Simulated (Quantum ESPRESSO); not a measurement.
RbHO (P2_1/m), O K edge of atom 3, with 1 H at 0.97 Å, 1 Rb at 2.78 Å, 4 Rb at 2.91 to 3.02 Å and 1 Rb at 3.31 Å (7-fold, site symmetry m). Method: Quantum ESPRESSO XSpectra, PBEsol, full core hole (charged cell), 12-atom cell with 5.9 Å between holes, 4×4×4 k points, dipole transitions, Lorentzian half width 0.3 eV up to 4 eV, rising linearly to 2.5 eV at 25 eV (counted from xe0, 1.2 eV below the zero used here).

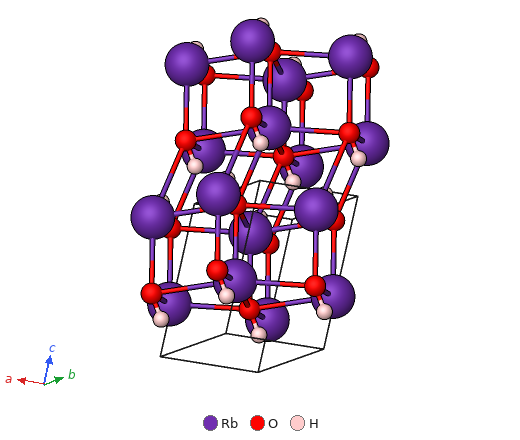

The structure (rubidium purple, oxygen red, hydrogen pink). 2×2×2 cells are drawn.

```xyz
6
Lattice="4.1724 0.0000 0.0000 0.0000 4.1562 0.0000 -1.4557 0.0000 5.7717" Properties=species:S:1:pos:R:3 pbc="T T T"
Rb    2.4131    3.1172    4.1078
Rb    0.3036    1.0391    1.6639
O     2.4645    3.1172    1.3281
O     0.2522    1.0391    4.4436
H     2.0656    3.1172    0.4482
H     0.6511    1.0391    5.3235
```

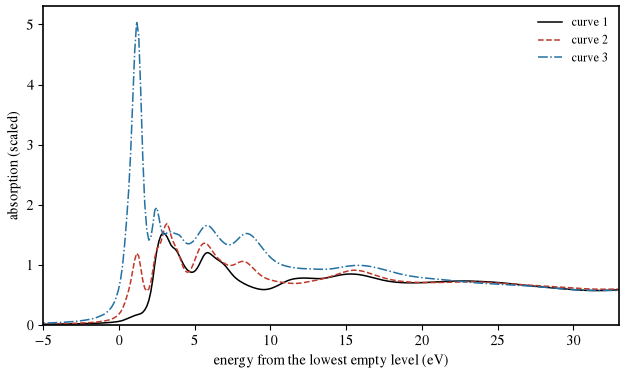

Energy from the lowest empty level; a common scale on which the isotropic spectrum has a mean of 1 over the first 20 eV.

Question: The curves are for the electric vector along different Cartesian axes of the cell as given, averaged over the symmetry-equivalent atoms. Which is which?

Curve 1: along y, main maxima 2.9 eV (1.53), 5.8 eV (1.20) and 15.3 eV (0.85). Curve 2: along x, main maxima 1.2 eV (1.19), 3.2 eV (1.69) and 5.7 eV (1.36). Curve 3: along z, main maxima 1.2 eV (5.05), 2.5 eV (1.95) and 5.8 eV (1.66). A K edge sees empty p states on the absorber. Each direction probes the empty orbitals that point along it. The holes are only 5.9 Å apart, so the shape is probably not converged with cell size; no larger cell was run here. Lifetime broadening is put in by hand, and intensities beyond about 20 eV depend on it and on the partial waves; weight that the partial waves miss at high energy is lost.

Wall times of the underlying runs (PBEsol, RbHO, cutoff 50 Ry), on shared hosts:

| program | run | atoms | k-mesh | core hole | hardware | wall time |
| --- | --- | --- | --- | --- | --- | --- |
| Quantum ESPRESSO's pw.x | SCF | 6 | 7×7×5 | – | 4 MPI ranks of Intel Xeon Platinum 8259CL at 2.50GHz (Skylake/Cascade Lake) | 52 s |
| Quantum ESPRESSO's pw.x | SCF | 12 | 3×3×3 | FCH | 4 MPI ranks of Intel Xeon Platinum 8259CL at 2.50GHz (Skylake/Cascade Lake) | 53 s |
| Quantum ESPRESSO's xspectra.x | a stored spectrum broadened anew | 12 | 4×4×4 | FCH | 1 thread of Intel Xeon Platinum 8259CL at 2.50GHz (Skylake/Cascade Lake) | 4.7 s |

Each time is that of one step. Some steps read the files of earlier runs, which need not all be listed here.

[Banner, clock and machine lines of the logs are left out without a mark of their own.]

[Logs are printed without paths, hosts, clocks, repeated set-up lines and the standing remarks that a program may print on its own settings, such as how far it seeks lower states.]

[Hosts, paths, dates, database ids (printed as entryN), source tags and the programs' standing remarks are cut or masked in the printed files.]

[Lists of maxima count a maximum above −3 eV only where it reaches 4 % of the highest in the window and stands out from its surroundings by 2 % of it (1.5 % where it reaches 55 %); shoulders and weaker maxima are passed over, and of the rest the first, up to two pre-edge ones and the few strongest are named.]

[This study's Quantum ESPRESSO runs used version 7.5.]
